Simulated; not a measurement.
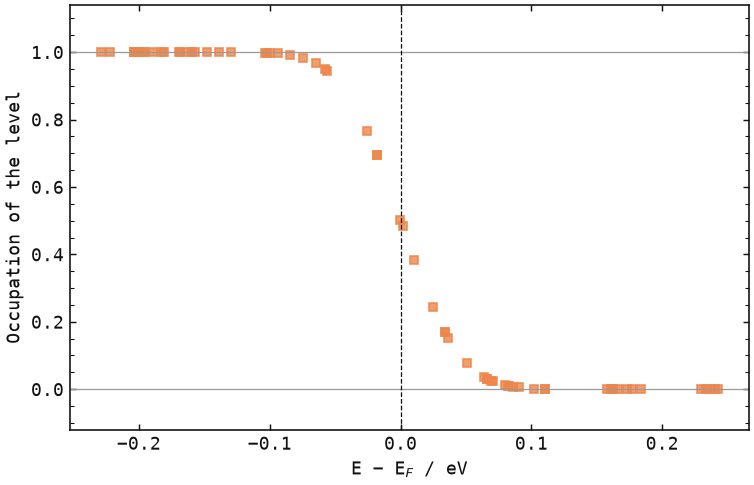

Occupations of the one-electron levels of the k mesh against their energy, from a run on CrCo$_{3}$, space group P-6m2 (No. 187), 4 atoms in the cell, with the program.

Name the smearing function and its width.

Answer. Gaussian smearing with a width of 0.05 eV. The occupations stay between 0 and 1 and die off fast, as an error function; the slope at the Fermi level is 1/(√π × width).

The run behind this (4 atoms in its input) took 2.9 min of wall time on one thread of Arm Neoverse V1. The host was shared, so the time is rough. The program was a development build.
